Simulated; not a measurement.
**CCSD/STO-3G run of P2 (diphosphorus)**

Aim: the vertical ionisation energy of P2 (diphosphorus) at CCSD/STO-3G, from 2 runs. 

The results are computed with an electronic-structure code.

36 further runs of the same task are left out: 13 that didn't finish, 23 set aside as unsound or not needed.

**Experimental background.**

From NIST CCCBDB, for the gas: vertical ionisation energy 10.62 eV.

How close the calculation comes is told below.

### 1 The structure to begin with

The species is P2 (2 atoms), meant as a singlet with charge 0. SMILES: `P#P`. The bond length is the measured one.

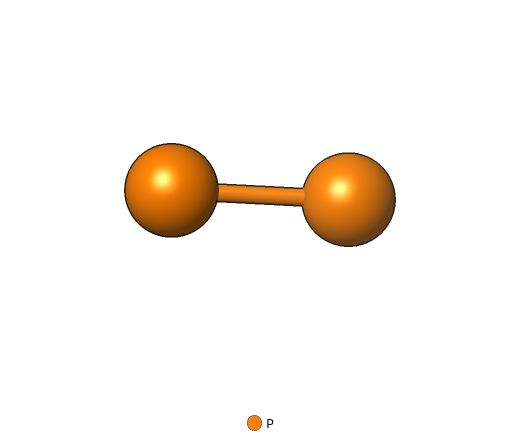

The structure, seen from a chosen angle (phosphorus orange).

### 2 The energy at CCSD/STO-3G

Contents of input.yaml:

```yaml
crystal:
  periodic: [false, false, false]
  atoms:
    - {symbol: P, position_ang: [0.000000, 0.000000, 0.000000]}
    - {symbol: P, position_ang: [0.000000, 0.000000, 1.893400]}
basis:
  gaussian:
    orbitals: STO-3G
scf:
  omitted_lower_state_checks: [cluster_reference, increment]
total_charge: 0
magnetization:
  spin_polarized: false
  initial_magnetization: 0
accuracy: high
correlation:
  method: ccsd
  frozen_orbitals: {P: 5}
```

On the command line:

```console
$ dft run input.yaml --threads 1 --pin off --max-ram 2610MiB --events-out events.jsonl --progress --plain --runs-dir runs
```

The program printed, cut to the lines that bear on the results:

```text
Warning: RAYON_NUM_THREADS=1 ignored (pool sized by the plan → 1); use --threads N
Functional definition: HF
  name "HF"
[...]
299 factors; integrals over basis functions are off by at most 6.0e-9 eV
[...]
mean field -18333.83229095 eV, -673.7559095744 hartree, gradient 1.8e-8 eV, S^2 0.000000; 0 other end points of the search recorded, 0 dependent functions left out; unrestricted orbitals would lower it
10 core orbitals not correlated: weight in the atoms' cores, before any rotation towards them, 0.999 or more for the frozen orbitals, at most 0.000 for the correlated occupied ones
reference -18333.83229095 eV, -673.7559095744 hartree; 5, 5 occupied and 3, 3 virtual orbitals, 299 factors
second order -4.21532351 eV of doubles, -0.00000000 eV of singles
cycle   1  -3.51644220 eV  change    7.0e-1 eV  update   9.6e-2
[...]
cycle  22  -3.88822726 eV  change  -4.9e-10 eV  update  1.0e-10
Total energy: -18337.72051820 eV, -673.8987992905 hartree
Checks for a lower state left out: cluster_reference, increment
```

It took 0.16 s on 1 thread of Arm Neoverse V2, shared host.

### 3 The doublet cation at the same level

Contents of in.yaml:

```yaml
crystal:
  periodic: [false, false, false]
  atoms:
    - symbol: P
      position_ang: [0.000000, 0.000000, 0.000000]
    - symbol: P
      position_ang: [0.000000, 0.000000, 1.893400]
basis:
  gaussian:
    orbitals: STO-3G
total_charge: 1
magnetization:
  spin_polarized: true
  initial_magnetization: 1
correlation:
  method: ccsd
  frozen_orbitals: {P: 5}
accuracy: high
scf:
  omitted_lower_state_checks: [cluster_reference, increment]
```

On the command line:

```console
$ dft run in.yaml --threads 1 --pin off --max-ram 2610MiB --events-out events.jsonl --progress --plain --runs-dir runs
```

The program printed, cut to the lines that bear on the results:

```text
Warning: RAYON_NUM_THREADS=1 ignored (pool sized by the plan → 1); use --threads N
[... 2 set-up lines as earlier in the session ...]
[...]
299 factors; integrals over basis functions are off by at most 6.0e-9 eV
[...]
mean field -18328.79878349 eV, -673.5709315873 hartree, gradient 2.2e-8 eV, S^2 2.034177; 15 other end points of the search recorded, 0 dependent functions left out
10 core orbitals not correlated: weight in the atoms' cores, before any rotation towards them, 1.000 or more for the frozen orbitals, at most 0.000 for the correlated occupied ones
reference -18328.79878349 eV, -673.5709315873 hartree; 5, 4 occupied and 3, 4 virtual orbitals, 299 factors
second order -1.08893539 eV of doubles, -0.00000000 eV of singles
cycle   1  -1.32148335 eV  change   -2.3e-1 eV  update   1.0e-1
[...]
cycle  32  -2.77181744 eV  change    1.0e-9 eV  update  6.9e-10
Total energy: -18331.57060094 eV, -673.6727939996 hartree
Checks for a lower state left out: cluster_reference, increment
```

It took 0.73 s on 1 thread of Arm Neoverse V2, shared host.

### 4 What came out

Level: CCSD/STO-3G, 10 core orbitals frozen.

| quantity | value |
| --- | --- |
| singlet P2: total energy | -673.89880 Eh |
| singlet P2: correlation energy (10 core orbitals frozen) | -142.9 mEh |
| singlet P2: T1 diagnostic | 0.005 |
| doublet cation: total energy | -673.67279 Eh |
| doublet cation: correlation energy (10 core orbitals frozen) | -101.9 mEh |
| doublet cation: ⟨S²⟩ of the reference determinant | 2.034 |
| doublet cation: T1 diagnostic | 0.144 |
| vertical ionisation energy (to the doublet cation) | 6.150 eV |

What this shows: The vertical ionisation energy comes to 6.15 eV (142 kcal/mol). The measured vertical value is 10.62 eV (NIST CCCBDB): this level is 4.47 eV (42 %) too low. In a minimal basis such a difference can be off by several eV, whatever the method. The restricted solution (singlet P2) is unstable to spin breaking: an unrestricted one lies lower. ⟨S²⟩ (doublet cation) is 2.03 where a pure doublet has 0.75: the reference is spin-contaminated. The T1 diagnostic (doublet cation) of 0.144 is above the customary mark for such species, so a single reference may not serve.
